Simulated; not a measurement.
# Charge state −1 of Se_N in Si3N4 (P6_3/m), part 2 of 2

One charge state (−1) of a substitutional impurity in Si3N4 (P6_3/m), run in a cell of 126 host atoms with 1 N taken out and 1 Se put in.

Plane-wave PAW DFT, PBEsol; relaxation and single points of a defect supercell at fixed charge in a uniform background.

So far: The structure; Geometry, PBEsol.

## Step 2: Geometry, PBEsol (continued)

Level of this step: plane-wave PAW DFT, PBEsol; relaxation of all atoms of a defect supercell at fixed charge in a uniform background; PAW set soft_1.

The steps of the relaxation:

| step | energy less that of the first step (eV) | largest force component (eV/Å) |
| --- | --- | --- |
| 1 | 0.0000 | 21.2806 |
| 2 | -10.5608 | 8.2516 |
| 3 | -15.6831 | 3.3208 |
| 4 | -17.0701 | 1.3460 |
| 5 | -17.4801 | 0.6869 |
| 6 | -17.6782 | 1.1434 |
| 7 | -17.7714 | 0.7545 |
| 8 | -18.1205 | 2.1084 |
| 9 | -16.8802 | 6.6771 |
| 10 | -18.5297 | 1.6482 |
| 11 | -18.6741 | 1.7659 |
| 12 | -18.7742 | 0.2096 |
| 13 | -18.7891 | 0.1720 |
| 14 | -18.8028 | 0.1064 |
| 15 | -18.8057 | 0.0695 |
| 16 | -18.8081 | 0.0422 |
| 17 | -18.8085 | 0.0331 |
| 18 | -18.8086 | 0.0118 |
| 19 | -18.8086 | 0.0118 |

Relaxation step 9 was tried and not accepted.

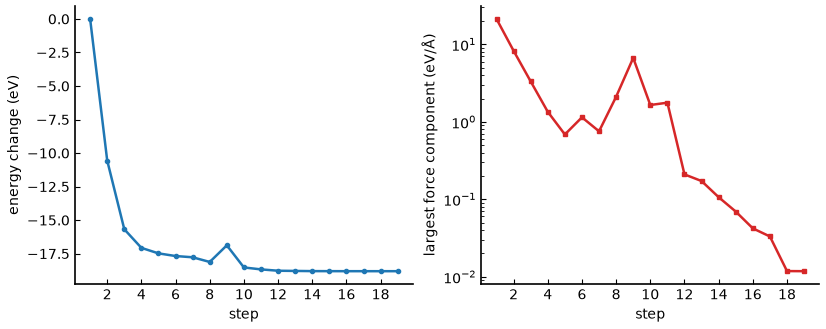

Energy and largest force along the relaxation.

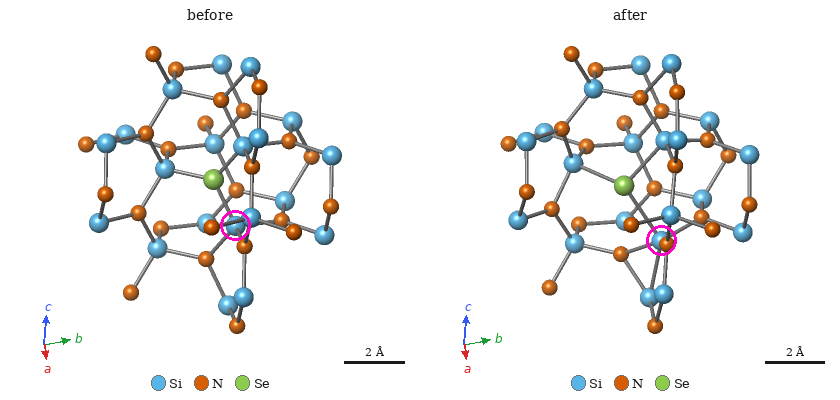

Before and after: the atoms that start within 5 Å of the centre. Si59, which moves most, is ringed if it is among them.

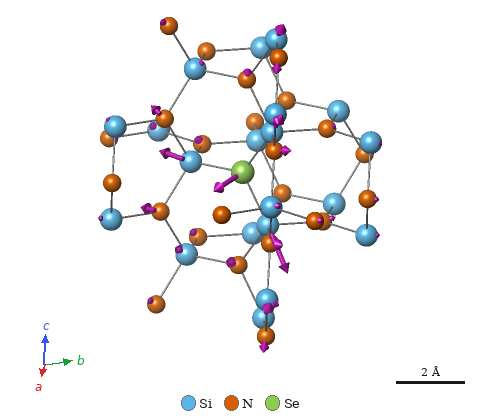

Displacements in the relaxation from the typed sites near the centre, exaggerated, the mean shift taken out; the longest in the cell stands for 0.65 Å.

The atoms that moved most (Å, from the sites as typed, ahead of the random displacement, the mean shift of all atoms taken out):

| atom | dx | dy | dz | length |
| --- | --- | --- | --- | --- |
| Si59 | 0.045 | 0.353 | -0.539 | 0.646 |
| Se83 | 0.557 | -0.039 | -0.109 | 0.569 |
| Si56 | -0.024 | -0.457 | 0.026 | 0.458 |
| N74 | -0.051 | -0.295 | -0.027 | 0.301 |
| Si101 | 0.041 | 0.141 | 0.231 | 0.273 |
| Si17 | 0.084 | 0.130 | 0.206 | 0.258 |
| N41 | -0.085 | -0.202 | -0.019 | 0.221 |
| N116 | -0.043 | -0.195 | 0.087 | 0.218 |

The largest force component ends at 0.0118 eV/Å, within the tolerance of 0.02 eV/Å. The energy fell by 18.81 eV, counted from the randomly displaced start.

Neighbours of Se83 at the end:

| atom | distance (Å) |
| --- | --- |
| Si56 | 2.187 |
| Si101 | 2.192 |
| Si59 | 2.379 |
| N81 | 2.711 |
| N74 | 2.827 |
| N123 | 2.846 |
| N116 | 2.892 |
| N41 | 2.896 |

Among the atoms that came to bonding distance: Si59–Si17 2.18 Å (from 2.91).

## Step 3: Levels and charges at this geometry

The relaxed structure is kept and the sampling changed to a 2×2×2 shifted mesh. This run also reports how far each state near the gap is spread.

The sampling is now a 2×2×2 shifted mesh.

The input, qm1.point/input.yaml:

```yaml
crystal:
  checkpoint: "../qm1.relax.run"
  host: checkpoint
total_charge: -1
basis:
  ecutwfc: 420
  xc_grid: 2
hamiltonian:
  xc: pbesol
  pseudopotentials: { kind: paw, paw: { folder: soft_1 }, xc_functional: pbe }
kpoints:
  mp_grid: { grid: [2, 2, 2], shift: [0.5, 0.5, 0.5] }
scf:
  occupations: { method: fermi_dirac, width: 0.01 }
  max_iter: 80
output:
  forces: true
  eigenvalues: true
  charged_corrections:
    epsilon: [4.29, 4.29, 4.37]
    static_epsilon: [8.29, 8.29, 8.25]
    defect_position: [0.576408, 0.453208, 0.583333]
  eigenstates: { localisation: true }
  populations: true
  band_densities: [{ bands: [v1, v1] }, { bands: [c1, c1] }]
  write_density: true
  write_potential: true
  volumetric_format: npy
checkpoint:
  read: "../qm1.relax.run"
  write: "../qm1.point.run"
  compress: false
  write_wavefunctions: false
  write_every: 100000
```

On the command line:

```bash
$ dft run input.yaml --threads 4 --pin off --max-ram 15073MiB --backend cpu --events-out ev --progress --plain --runs-dir out
```

Numbers of over 12 decimals in the logs are rounded to 6 here.

The log of the run:

```text
[...]
crystal.checkpoint: the structure is that of <dir>, a `relax` run, at its step 19: its result, under pbesol at a charge of -1 e; 126 atoms read, 0 with a starting moment; crystal.structure_sha256 for this input is
[...]
Crystal: 126 atoms, lattice volume = 1318.628 Å³
Basis set: ecut = 420 eV, 25805 PW (Γ), exchange–correlation on 180×180×120 points (8 copies of the dense FFT grid, shifted against one another)
Bands: 420, of which v1, the nominal top of the filled ones, is band 294 counted from 1 (293 counted from 0)
Symmetry: 1 space group operations
[...]
k-points: 4 of 8 (time reversal used)
[...]
SCF iter   4: F=-65991.828735 eV  HF=-65991.828735 eV  |F-HF|=2.50e-8  |Δ(HF+E_count)|=   2.10e-9  Δρ=1.60e-6  dr2=4.32e-8  ethr=1.70e-11  ⟨swp⟩=15.0  Hψ=12250  notcnv=0
SCF 1 converged in 4 iterations: F = -65991.828735 eV  dr2 = 4.32e-8
[...]
SCF converged after 4 iterations
Free energy (F): -65991.828735 eV
[...]
Internal energy: -65991.828735 eV  (E = F + TS)
E sigma→0 (E₀):  -65991.828735 eV
Fermi energy:    11.785989 eV
[...]
--- Forces (eV/Å), atoms counted from 1 ---
  atom   1  Si     0.00253328    -0.00055685     0.00400860
  atom   2  Si     0.00081886    -0.00419408    -0.00111475
  [... 38 atoms left out ...]
  atom  41  N     -0.00126363     0.00216553    -0.00102166
  [... 14 atoms left out ...]
  atom  56  Si    -0.00530373    -0.00358745     0.00047253
  [... 2 atoms left out ...]
  atom  59  Si     0.00289440     0.00705201    -0.01399719
  [... 2 atoms left out ...]
  atom  62  N      0.00619257    -0.00386482    -0.00251812
  [... 3 atoms left out ...]
  atom  66  N     -0.00182177     0.00657952     0.00148432
  [... 14 atoms left out ...]
  atom  81  N      0.00209798    -0.00209866    -0.00013839
  [... 1 atom left out ...]
  atom  83  Se     0.00179556    -0.00917729    -0.00108107
  [... 17 atoms left out ...]
  atom 101  Si    -0.00071056    -0.00674041     0.00245631
  [... 6 atoms left out ...]
  atom 108  N     -0.00162553     0.00007749     0.00118603
  [... 14 atoms left out ...]
  atom 123  N      0.00167406    -0.00183466     0.00226820
  [... 3 atoms left out ...]
  max |Σ_I F_I| component: 5.13e-5 eV/Å
[...]
F Makov-Payne    = n/a  (the rows are of the electrons' constant alone; dft place-levels tells what screens the charge)
[...]
--- Band table (eV) ---
[...]
[... further k-points left out ...]
--- Löwdin populations: 126 sites ---
  site symbol       q [e]
     0     Si      2.6473
     1     Si      2.6435
  [... 38 atoms left out ...]
    40      N      5.9267
  [... 14 atoms left out ...]
    55     Si      2.8193
  [... 2 atoms left out ...]
    58     Si      3.1253
  [... 2 atoms left out ...]
    61      N      5.9063
  [... 3 atoms left out ...]
    65      N      5.9015
  [... 14 atoms left out ...]
    80      N      5.9149
  [... 1 atom left out ...]
    82     Se     16.1045
  [... 17 atoms left out ...]
   100     Si      2.8256
  [... 6 atoms left out ...]
   107      N      5.8970
  [... 14 atoms left out ...]
   122      N      5.9107
  [... 3 atoms left out ...]
  spilling = 0.014135 (of n_electrons = 588.000000)
--- Band densities, each state counted as filled ---
  window                                       electrons  max residual (eV)  cut levels
  bands: [v1, v1]                               2.000000             2.8e-9           0
  bands: [c1, c1]                               2.000000             1.3e-4           0
```

The job ended after 4 min (4 threads of Arm Neoverse V1, shared host; peak memory 9 GiB; 16 min of CPU time).

In the SCF lines HF is the Harris–Foulkes energy and dr2 the Hartree energy of the density residual, in eV; the loop may stop once dr2 is under the threshold and the program's other checks hold. Hψ counts applications of the Hamiltonian.

Under PBEsol at a 2×2×2 shifted mesh the largest force component on this structure is 0.01 eV/Å.

From eigenstates.tsv, first k-point; energies on the run's zero. The participation number counts the atoms that a state is spread over, of 126; bands count from 0.

| spin | band | energy (eV) | occupation | participation | largest share on | share |
| --- | --- | --- | --- | --- | --- | --- |
| both | 288 | 7.858 | 2.00 | 45.2 | N41 | 0.05 |
| both | 289 | 7.895 | 2.00 | 42.3 | Se83 | 0.06 |
| both | 290 | 8.040 | 2.00 | 32.6 | N19 | 0.11 |
| both | 291 | 8.132 | 2.00 | 24.6 | N81 | 0.12 |
| both | 292 | 8.257 | 2.00 | 12.1 | Se83 | 0.18 |
| both | 293 | 10.836 | 2.00 | 8.1 | Si59 | 0.26 |
| both | 294 | 12.732 | 0.00 | 97.2 | Si44 | 0.02 |
| both | 295 | 12.766 | 0.00 | 94.6 | Si56 | 0.03 |
| both | 296 | 12.883 | 0.00 | 96.3 | Si3 | 0.03 |
| both | 297 | 12.911 | 0.00 | 65.9 | Si52 | 0.04 |
| both | 298 | 13.044 | 0.00 | 98.6 | Si88 | 0.02 |

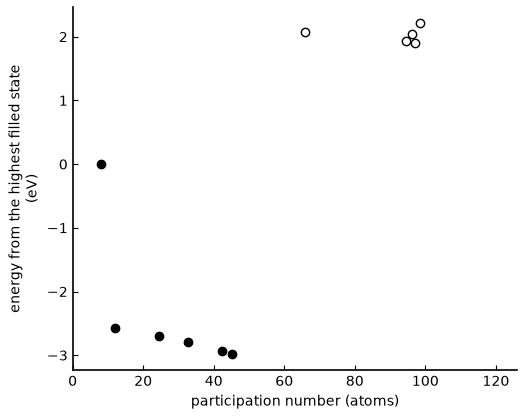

States next to the filling edge at the first k-point: energy against spread. Filled marks are occupied, open marks empty.

Under PBEsol at the first k-point of a 2×2×2 shifted mesh, the highest filled state is spread over 8 of 126 atoms, and the lowest empty one, 1.90 eV above it, is spread over 97 of 126 atoms.

Löwdin populations of the atoms near the centre, and their excess over far atoms of the same element, which can also hold differences between inequivalent host sites (the log counts sites from 0):

| atom | distance from the centre (Å) | electrons | excess |
| --- | --- | --- | --- |
| Se83 | 0.57 | 16.105 | - |
| Si101 | 2.01 | 2.826 | 0.178 |
| Si56 | 2.19 | 2.819 | 0.172 |
| Si59 | 2.38 | 3.125 | 0.478 |
| N108 | 2.89 | 5.897 | -0.013 |
| N66 | 2.91 | 5.901 | -0.009 |
| N62 | 2.92 | 5.906 | -0.004 |
| N41 | 2.93 | 5.927 | 0.016 |

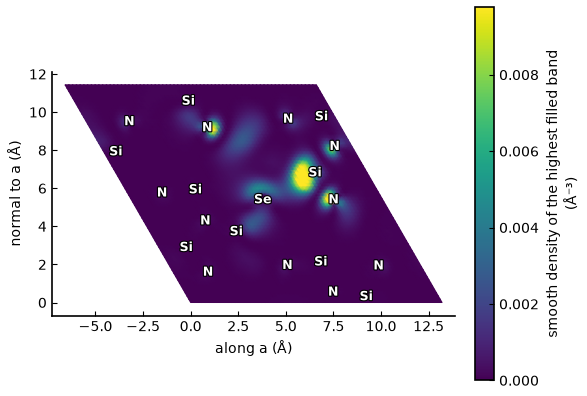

Smooth density of the highest filled band in the ab plane at fractional z = 0.583, through the centre, with atoms of Si and N and Se within 0.45 Å of it.

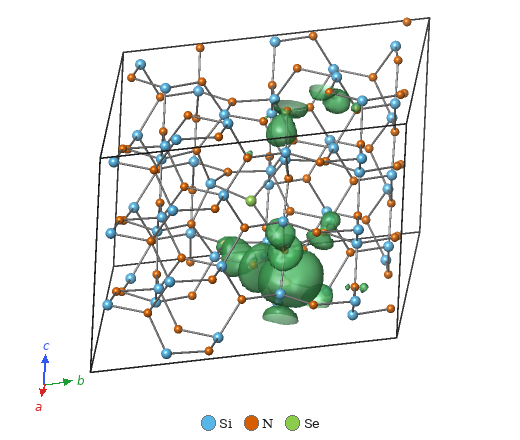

Surface of smooth density of the highest filled band = 0.02 Å⁻³, which holds about 70 % of the integral of its size. Bonds to atoms that aren't drawn are left out.

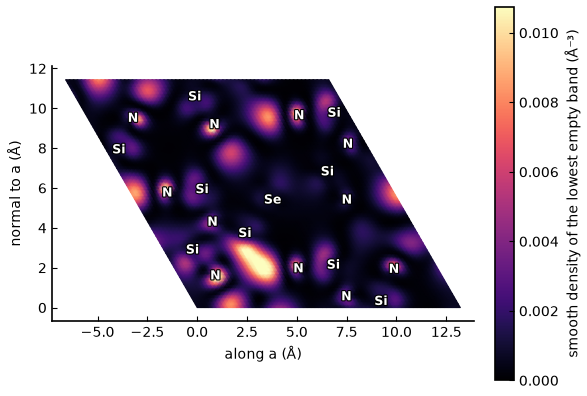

Smooth density of the lowest empty band in the ab plane at fractional z = 0.583, through the centre, with atoms of Si and N and Se within 0.45 Å of it.

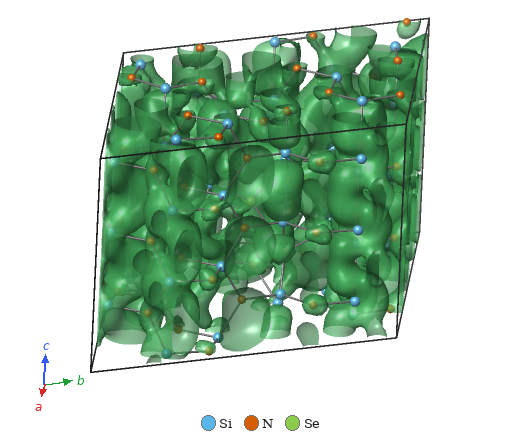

Surface of smooth density of the lowest empty band = 0.0016 Å⁻³, which holds about 70 % of the integral of its size. Bonds to atoms that aren't drawn are left out.

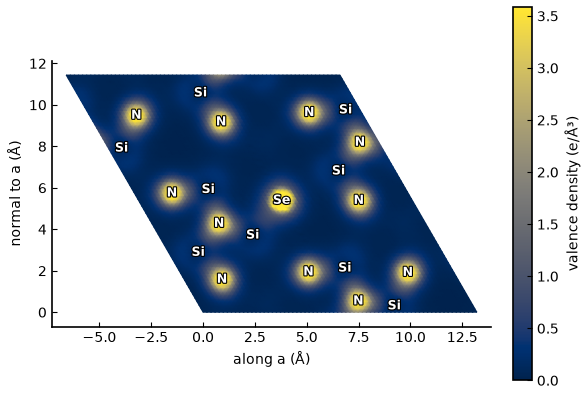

Valence density in the ab plane at fractional z = 0.583, through the centre, with atoms of Si and N and Se within 0.45 Å of it. It is the smooth field of the valence electrons, not physical close to the nuclei.

From the caveats of place-levels on the PBEsol run of this state at a 2×2×2 shifted mesh, each cut to its opening words:

- charge −1: the far atoms show a dipole or second moment of the defect's charge, for which the correction takes or leaves out 0.086 eV: further moments aren't read, and [...]

## Step 4: Results

| Quantity | Value |
| --- | --- |
| charge | −1 |
| total moment | none, the run has no spin polarisation |
| energy gained in the first finished relaxation of this state as set up | 18.81 eV, from the randomly displaced start |
| largest displacement from the ideal sites | 0.65 Å |
| neighbours of Se83 | Si 2.19, Si 2.19, Si 2.38, N 2.71, N 2.83, N 2.85, N 2.89, N 2.90 Å |
| correction by place-levels, image charge and alignment (PBEsol) | -0.07 eV |
| move of Se83 off its site | 0.57 Å |
| highest filled state at the first k-point | spread over 8 of 126 atoms |
| lowest empty state at the first k-point | 1.90 eV above it, spread over 97 of 126 atoms |

In words: At charge −1 the cell relaxes by 18.81 eV from its start (a figure that depends in part on that start) in its first finished relaxation; after the last one (PBEsol) atoms stand up to 0.65 Å from the ideal sites; at the first k-point the highest filled state is spread over 8 of 126 atoms and the lowest empty one lies 1.90 eV above it. place-levels (PBEsol) holds charge −1 at 0 μB, and puts (0/−1) at 3.24 eV (no change of the lowest state) above the valence top, with a gap of 4.19 eV. The energy fell by 18.809 eV from the randomly displaced start; against the sites as typed, Si59 ends farthest off, by 0.65 Å, once the mean shift is taken out. Against a neutral run at the same places, place-levels reads the difference in charge as narrow (1.27 Å where it is widest against the cell, wide from 1.51 Å); the carrier so read can be that of either run. Limits: the images are only 8.7 Å apart; PBEsol makes the gap too small and tends to spread out bound carriers.

[Logs are printed without paths, hosts, clocks, repeated set-up lines and the standing remarks that a program may print on its own settings, such as how far it seeks lower states.]

[Hosts, paths, dates, database ids (printed as entryN), source tags and the programs' standing remarks are cut or masked in the printed files.]

[A defect's name tells the site on which it was built; relaxed atoms can leave that site.]

[For some hosts the program warned that the k-mesh of the response run may be too coarse for force constants and the static dielectric constant; such warnings are not shown here.]
